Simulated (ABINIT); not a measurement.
**GaN (P6_3mc): changed settings of a GW run in ABINIT**

Aim: change inputs of a GW run on GaN (P6_3mc) and see what moves.

Method: PBE and many-body steps on it, plane waves, in ABINIT 10.8.3.

The database entry behind the starting cell has ideal inner coordinates that were not refined, so it need not match the best structure at ambient conditions.

### 1. Starting point

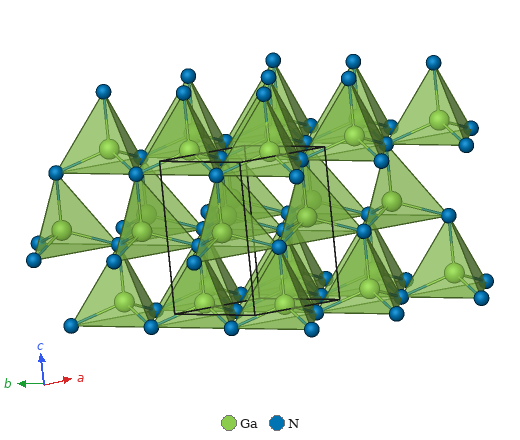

Start, viewed from a free direction; gallium green, nitrogen blue. 3×3×1 cells are drawn. Some periodic images of atoms are drawn too.

The cell and positions come from the Crystallography Open Database and are kept as given unless a step says otherwise.

### 2. Screening, 3×3×2 mesh, 54 bands, screening to 108.8 eV

This step: ABINIT 10.8.3; RPA screening on PBE, plane waves, norm-conserving pseudopotentials.

The RPA dielectric matrix is built and inverted for each q.

Contents of run.abi:

```
acell 3*1.0 Angstrom
rprim 
  3.190000000016 -0.000000000004 0.000000000000
  -1.595000000005 2.762621038088 0.000000000000
  0.000000000000 0.000000000000 5.189000000000
ntypat 2
znucl 31 7
natom 4
typat 1 1 2 2
xred 
  0.666666666667 0.333333333333 0.000000000000
  0.333333333333 0.666666666667 0.500000000000
  0.666666666667 0.333333333333 0.375000000000
  0.333333333333 0.666666666667 0.875000000000
pp_dirpath "pseudos"
pseudos "Ga.upf, N.upf"
ecut 45
ngkpt 3 3 2
nshiftk 1
shiftk 0 0 0
kptopt 1
chksymbreak 0
istwfk *1
occopt 1
irdwfk 1
optdriver 3
nband 54
ecuteps 4
inclvkb 2
awtr 1
symchi 1
indata_prefix "in"
outdata_prefix "out"
tmpdata_prefix "tmp"
```

On the command line:

```sh
OMP_NUM_THREADS=1 mpirun -n 4 abinit run.abi > log
```

The program printed:

```text
.Version 10.8.3 of ABINIT. v10.8.2 released Aug 2026.

 Symmetries : space group P6_3 m c (#186); Bravais hP (primitive hexag.)
[... echo of the input left out ...]
== DATASET  1 ==================================================================
-   mpi_nproc: 4, omp_nthreads: 1 (-1 if OMP is not activated)

--- !DatasetInfo
iteration_state: {dtset: 1, }
dimensions: {natom: 4, nkpt: 6, mband: 54, nsppol: 1, nspinor: 1, nspden: 1, mpw: 4506, }
cutoff_energies: {ecut:  45.0, pawecutdg:  -1.0, }
electrons: {nelect:   5.20000000E+01, charge:   0.00000000E+00, occopt:   1.00000000E+00, tsmear:   1.00000000E-02, }

 SCREENING: Calculation of the susceptibility and dielectric matrices

 Based on a program developped by R.W. Godby, V. Olevano, G. Onida, and L. Reining.
 Incorporated in ABINIT by V. Olevano, G.-M. Rignanese, and M. Torrent.
.Using double precision arithmetic ; gwpc =  8

[... cell and pseudopotentials left out ...]
--------------------------------------------------------------------------------

 ==== K-mesh for the wavefunctions ====
 Number of points in the irreducible wedge :     6
[... list of points left out ...]
 Together with 12 symmetry operations and time-reversal symmetry
 yields    18 points in the full Brillouin Zone.

 ==== Q-mesh for the screening function ====
 Number of points in the irreducible wedge :     6
[... list of points left out ...]
 Together with 12 symmetry operations and time-reversal symmetry
 yields    18 points in the full Brillouin Zone.

 setmesh: FFT mesh size selected  =    24x   24x   40
          total number of points  =        23040

 vcoul_init : cutoff-mode = AUXILIARY_FUNCTION
 q-points for optical limit:   1
     1)      0.000010    0.000020    0.000030

- screening: taking advantage of time-reversal symmetry
- Maximum band index for partially occupied states nbvw = 26
- Remaining bands to be divided among processors   nbcw = 28
- Number of bands treated by each node ~7

 Number of electrons calculated from density =   52.0000; Expected =   52.0000
 average of density, n =  0.168504
 r_s =    1.1231
 omega_plasma =   39.5969 [eV]

 calculating chi0 at frequencies [eV] :
  1    0.000000E+00    0.000000E+00
  2    0.000000E+00    3.959690E+01

--------------------------------------------------------------------------------
  q-point number  1        q = ( 0.000000, 0.000000, 0.000000) [r.l.u.]
--------------------------------------------------------------------------------
[... chi0 elements left out ...]
 For q-point:  0.000010 0.000020 0.000030
  dielectric constant =   9.8732
  dielectric constant without local fields =  10.5746

  Average fulfillment of the sum rule on Im[epsilon] for q-point    1 :     20.73  [%]
[... wings left out ...]
  q-point number  2        q = ( 0.333333, 0.000000, 0.000000) [r.l.u.]
--------------------------------------------------------------------------------
[... chi0 elements left out ...]
  Average fulfillment of the sum rule on Im[epsilon] for q-point    2 :     24.82  [%]

 [... 4 further q-points ...]
```

Wall time 12 s (4 MPI ranks of Intel Xeon 6975P-C (Granite Rapids), shared host); peak memory 0.66 GiB.

Numbers from this step:

* ε∞ with local fields, on this mesh, along the program's q direction: 9.873
* the same without local fields: 10.57
* plasma frequency: 39.60 eV
* plane waves in the screening matrix: 111

Local fields lower ε∞ by 7 %. On a Γ-centred mesh this coarse the value itself is usually too large, while a short band sum pulls it down.

### 3. Base

The self-energy is evaluated for the states that the input lists, and the levels follow from it, in one-shot runs by the linearised quasiparticle equation.

This step: G0W0 on PBE, plane waves, norm-conserving pseudopotentials.

Edit run.abi of step 2 so:

```diff
@@ -25,8 +25,15 @@
 irdwfk 1
-optdriver 3
+optdriver 4
 nband 54
+gwcalctyp 0
+ecutsigx 45
+symsigma 1
+nkptgw 1
+kptgw 
+  0.0000000000 0.0000000000 0.0000000000
+bdgw 
+  25 28
 ecuteps 4
-inclvkb 2
-awtr 1
-symchi 1
+irdscr 1
+ppmodel 1
 indata_prefix "in"
```

The program printed:

```text
.Version 10.8.3 of ABINIT. v10.8.2 released Aug 2026.

 Symmetries : space group P6_3 m c (#186); Bravais hP (primitive hexag.)
[... echo of the input left out ...]
== DATASET  1 ==================================================================
-   mpi_nproc: 4, omp_nthreads: 1 (-1 if OMP is not activated)

--- !DatasetInfo
iteration_state: {dtset: 1, }
dimensions: {natom: 4, nkpt: 6, mband: 54, nsppol: 1, nspinor: 1, nspden: 1, mpw: 4506, }
cutoff_energies: {ecut:  45.0, pawecutdg:  -1.0, }
electrons: {nelect:   5.20000000E+01, charge:   0.00000000E+00, occopt:   1.00000000E+00, tsmear:   1.00000000E-02, }

 SIGMA: Calculation of the GW corrections

 Based on a program developped by R.W. Godby, V. Olevano, G. Onida, and L. Reining.
 Incorporated in ABINIT by V. Olevano, G.-M. Rignanese, and M. Torrent.
.Using double precision arithmetic ; gwpc =  8

[... cell and pseudopotentials left out ...]
--------------------------------------------------------------------------------

 ==== K-mesh for the wavefunctions ====
 Number of points in the irreducible wedge :     6
[... list of points left out ...]
 Together with 12 symmetry operations and time-reversal symmetry
 yields    18 points in the full Brillouin Zone.

 ==== Q-mesh for screening function ====
 Number of points in the irreducible wedge :     6
[... list of points left out ...]
 Together with 12 symmetry operations and time-reversal symmetry
 yields    18 points in the full Brillouin Zone.

 vcoul_init : cutoff-mode = AUXILIARY_FUNCTION
 q-points for optical limit:   1
     1)      0.000010    0.000020    0.000030
 setmesh: FFT mesh size selected  =    32x   32x   60
          total number of points  =        61440

 Number of electrons calculated from density =   52.0000; Expected =   52.0000
 average of density, n =  0.168504
 r_s =    1.1231
 omega_plasma =   39.5969 [eV]

 === KS Band Gaps ===
  >>>> For spin  1
   Minimum direct gap =   1.9190 [eV], located at k-point      :   0.0000  0.0000  0.0000
   Fundamental gap    =   1.9190 [eV], Top of valence bands at :   0.0000  0.0000  0.0000
                                       Bottom of conduction at :   0.0000  0.0000  0.0000
 SIGMA fundamental parameters:
 PLASMON POLE MODEL  1
 number of plane-waves for SigmaX                 4427
 number of plane-waves for SigmaC and W            111
 number of plane-waves for wavefunctions          4427
 number of bands                                    54
 number of independent spin polarizations            1
 number of spinorial components                      1
 number of k-points in IBZ                           6
 number of q-points in IBZ                           6
 number of symmetry operations                      12
 number of k-points in BZ                           18
 number of q-points in BZ                           18
 number of frequencies for dSigma/dE                 9
 frequency step for dSigma/dE [eV]                0.25
 number of omega for Sigma on real axis              0
 max omega for Sigma on real axis  [eV]           0.00
 zcut for avoiding poles [eV]                     0.10

 EPSILON^-1 parameters (SCR file):
 dimension of the eps^-1 matrix on file            111
 dimension of the eps^-1 matrix used               111
 number of plane-waves for wavefunctions          4427
 number of bands                                    54
 number of q-points in IBZ                           6
 number of frequencies                               2
 number of real frequencies                          1
 number of imag frequencies                          1

 matrix elements of self-energy operator (all in [eV])

 Perturbative Calculation

--- !SelfEnergy_ee
iteration_state: {dtset: 1, }
kpoint     : [   0.000,    0.000,    0.000, ]
spin       : 1
KS_gap     :    1.919
QP_gap     :    2.631
Delta_QP_KS:    0.712
data: !SigmaeeData |
     Band     E0 <VxcDFT>   SigX SigC(E0)      Z dSigC/dE  Sig(E)    E-E0       E
       25   6.903 -19.100 -22.606   3.963   0.795  -0.257 -18.736   0.363   7.266
       26   6.903 -19.100 -22.606   3.963   0.795  -0.257 -18.736   0.363   7.266
       27   8.822 -14.182  -9.590  -3.281   0.820  -0.219 -13.107   1.075   9.897
       28  11.172 -13.937  -8.620  -3.752   0.829  -0.206 -12.640   1.298  12.470

== END DATASET(S) ==============================================================
================================================================================

 -outvars: echo values of variables after computation  --------
           etotal      0.0000000000E+00
            nband          54
             nkpt           6
          spgroup         186
 [... the other variables as echoed above ...]

 Calculation completed.
```

Wall time 3.5 s (4 MPI ranks); peak memory 0.58 GiB.

Numbers from this step:

* G0W0 gap on the points computed: 2.631 eV
* starting gap on the mesh: 1.919 eV
* k of the valence top: 0, 0, 0
* k of the conduction bottom: 0, 0, 0
* Z at the valence top: 0.795
* Z at the conduction bottom: 0.82
* least direct G0W0 gap on the computed points: 2.631 eV

The gap on the mesh goes from 1.92 eV to 2.63 eV, a correction of +0.71 eV.

### 4. Scissors in G

Edit run.abi of step 3 so:

```diff
@@ -38,2 +38,3 @@
 ppmodel 1
+mbpt_sciss 1.0 eV
 indata_prefix "in"
```

The program printed:

```text
.Version 10.8.3 of ABINIT. v10.8.2 released Aug 2026.

 Symmetries : space group P6_3 m c (#186); Bravais hP (primitive hexag.)
[... echo of the input left out ...]
== DATASET  1 ==================================================================
-   mpi_nproc: 4, omp_nthreads: 1 (-1 if OMP is not activated)

--- !DatasetInfo
iteration_state: {dtset: 1, }
dimensions: {natom: 4, nkpt: 6, mband: 54, nsppol: 1, nspinor: 1, nspden: 1, mpw: 4506, }
cutoff_energies: {ecut:  45.0, pawecutdg:  -1.0, }
electrons: {nelect:   5.20000000E+01, charge:   0.00000000E+00, occopt:   1.00000000E+00, tsmear:   1.00000000E-02, }

 SIGMA: Calculation of the GW corrections

 Based on a program developped by R.W. Godby, V. Olevano, G. Onida, and L. Reining.
 Incorporated in ABINIT by V. Olevano, G.-M. Rignanese, and M. Torrent.
.Using double precision arithmetic ; gwpc =  8

[... cell and pseudopotentials left out ...]
--------------------------------------------------------------------------------

 ==== K-mesh for the wavefunctions ====
 Number of points in the irreducible wedge :     6
[... list of points left out ...]
 Together with 12 symmetry operations and time-reversal symmetry
 yields    18 points in the full Brillouin Zone.

 ==== Q-mesh for screening function ====
 Number of points in the irreducible wedge :     6
[... list of points left out ...]
 Together with 12 symmetry operations and time-reversal symmetry
 yields    18 points in the full Brillouin Zone.

 vcoul_init : cutoff-mode = AUXILIARY_FUNCTION
 q-points for optical limit:   1
     1)      0.000010    0.000020    0.000030
 setmesh: FFT mesh size selected  =    32x   32x   60
          total number of points  =        61440

 Number of electrons calculated from density =   52.0000; Expected =   52.0000
[...]
number of q-points in IBZ                           6
 number of symmetry operations                      12
 number of k-points in BZ                           18
 number of q-points in BZ                           18
 number of frequencies for dSigma/dE                 9
 frequency step for dSigma/dE [eV]                0.25
 number of omega for Sigma on real axis              0
 max omega for Sigma on real axis  [eV]           0.00
 zcut for avoiding poles [eV]                     0.10
 scissor energy [eV]                              1.00

 EPSILON^-1 parameters (SCR file):
 dimension of the eps^-1 matrix on file            111
 dimension of the eps^-1 matrix used               111
 number of plane-waves for wavefunctions          4427
 number of bands                                    54
 number of q-points in IBZ                           6
 number of frequencies                               2
 number of real frequencies                          1
 number of imag frequencies                          1

 matrix elements of self-energy operator (all in [eV])

 Perturbative Calculation

--- !SelfEnergy_ee
iteration_state: {dtset: 1, }
kpoint     : [   0.000,    0.000,    0.000, ]
spin       : 1
KS_gap     :    1.919
QP_gap     :    2.740
Delta_QP_KS:    0.821
data: !SigmaeeData |
     Band     E0 <VxcDFT>   SigX SigC(E0)      Z dSigC/dE  Sig(E)    E-E0       E
       25   6.903 -19.100 -22.606   4.007   0.797  -0.255 -18.701   0.399   7.301
       26   6.903 -19.100 -22.606   4.007   0.797  -0.255 -18.701   0.399   7.301
       27   8.822 -14.182  -9.590  -3.324   0.822  -0.217 -12.962   1.220  10.041
       28  11.172 -13.937  -8.620  -3.781   0.830  -0.205 -12.492   1.446  12.618

== END DATASET(S) ==============================================================
================================================================================

 -outvars: echo values of variables after computation  --------
           etotal      0.0000000000E+00
            nband          54
             nkpt           6
          spgroup         186
 [... the other variables as echoed above ...]

 Calculation completed.
```

Elapsed: 3.4 s, on 4 MPI ranks; peak memory 0.58 GiB.

This step gave:

```
G0W0 gap on the points computed              : 2.74 eV
starting gap on the mesh                     : 1.919 eV
k of the valence top                         : 0, 0, 0
k of the conduction bottom                   : 0, 0, 0
Z at the valence top                         : 0.797
Z at the conduction bottom                   : 0.822
least direct G0W0 gap on the computed points : 2.74 eV
```

### 5. No symmetry in the self-energy

Edit run.abi of step 4 so:

```diff
@@ -29,3 +29,3 @@
 ecutsigx 45
-symsigma 1
+symsigma 0
 nkptgw 1
@@ -38,3 +38,2 @@
 ppmodel 1
-mbpt_sciss 1.0 eV
 indata_prefix "in"
```

The program printed:

```text
.Version 10.8.3 of ABINIT. v10.8.2 released Aug 2026.

 Symmetries : space group P6_3 m c (#186); Bravais hP (primitive hexag.)
[... echo of the input left out ...]
== DATASET  1 ==================================================================
-   mpi_nproc: 4, omp_nthreads: 1 (-1 if OMP is not activated)

--- !DatasetInfo
iteration_state: {dtset: 1, }
dimensions: {natom: 4, nkpt: 6, mband: 54, nsppol: 1, nspinor: 1, nspden: 1, mpw: 4506, }
cutoff_energies: {ecut:  45.0, pawecutdg:  -1.0, }
[...]
26   6.903 -19.100 -22.606   3.964   0.795  -0.257 -18.736   0.364   7.266
       27   8.822 -14.182  -9.590  -3.281   0.820  -0.219 -13.107   1.075   9.897
       28  11.172 -13.937  -8.620  -3.752   0.829  -0.206 -12.640   1.298  12.470

== END DATASET(S) ==============================================================
================================================================================

 -outvars: echo values of variables after computation  --------
           etotal      0.0000000000E+00
            nband          54
             nkpt           6
          spgroup         186
 [... the other variables as echoed above ...]

 Calculation completed.
```

The job ended after 4.1 s (4 MPI ranks; peak memory 0.58 GiB; 15 s of CPU time).

This step gave:

- G0W0 gap on the points computed: 2.631 eV
- starting gap on the mesh: 1.919 eV
- k of the valence top: 0, 0, 0
- k of the conduction bottom: 0, 0, 0
- least direct G0W0 gap on the computed points: 2.631 eV

Against G0W0 in ABINIT (3×3×2 mesh, 54 bands, screening to 108.8 eV, Godby-Needs plasmon pole), the gap moves by +0.000 eV.

### 6. Broadening of the poles

Edit run.abi of step 5 so:

```diff
@@ -29,3 +29,3 @@
 ecutsigx 45
-symsigma 0
+symsigma 1
 nkptgw 1
@@ -38,2 +38,3 @@
 ppmodel 1
+zcut 0.01 eV
 indata_prefix "in"
```

The program printed:

```text
.Version 10.8.3 of ABINIT. v10.8.2 released Aug 2026.

 Symmetries : space group P6_3 m c (#186); Bravais hP (primitive hexag.)
[... echo of the input left out ...]
== DATASET  1 ==================================================================
-   mpi_nproc: 4, omp_nthreads: 1 (-1 if OMP is not activated)

--- !DatasetInfo
iteration_state: {dtset: 1, }
dimensions: {natom: 4, nkpt: 6, mband: 54, nsppol: 1, nspinor: 1, nspden: 1, mpw: 4506, }
cutoff_energies: {ecut:  45.0, pawecutdg:  -1.0, }
[...]
26   6.903 -19.100 -22.606   3.963   0.795  -0.257 -18.736   0.363   7.266
       27   8.822 -14.182  -9.590  -3.281   0.820  -0.219 -13.107   1.075   9.897
       28  11.172 -13.937  -8.620  -3.752   0.829  -0.206 -12.640   1.298  12.470

== END DATASET(S) ==============================================================
================================================================================

 -outvars: echo values of variables after computation  --------
           etotal      0.0000000000E+00
            nband          54
             nkpt           6
          spgroup         186
 [... the other variables as echoed above ...]

 Calculation completed.
```

Run time: 3.5 s. Hardware: 4 MPI ranks; peak memory 0.58 GiB; 13 s of CPU time.

Numbers from this step:

```
G0W0 gap on the points computed              : 2.631 eV
starting gap on the mesh                     : 1.919 eV
k of the valence top                         : 0, 0, 0
k of the conduction bottom                   : 0, 0, 0
least direct G0W0 gap on the computed points : 2.631 eV
```

Against G0W0 in ABINIT (3×3×2 mesh, 54 bands, screening to 108.8 eV, Godby-Needs plasmon pole), the gap moves by +0.000 eV.

[end of part 1 of 2]

[Paths, hosts, dates, memory and timing lines, banners, echoed tables and standing remarks are left out of the program output.]

[Logs are printed without paths, hosts, clocks, repeated set-up lines and the standing remarks that a program may print on its own settings, such as how far it seeks lower states.]

[Runs of the session that timed out or met a known fault of the program may be left out.]

[Hosts, paths, dates, database ids (printed as entryN), source tags and the programs' standing remarks are cut or masked in the printed files.]

[G0W0 gaps are taken among the corrected bands and points alone; a level outside them can change the order at an edge.]

[Where the unnamed code stands beside ABINIT at settings called matched, ABINIT's density can come from a denser mesh and the files from another edition; pairs whose starting gaps differed by over 0.03 eV were left out, so agreement reads better than it is.]
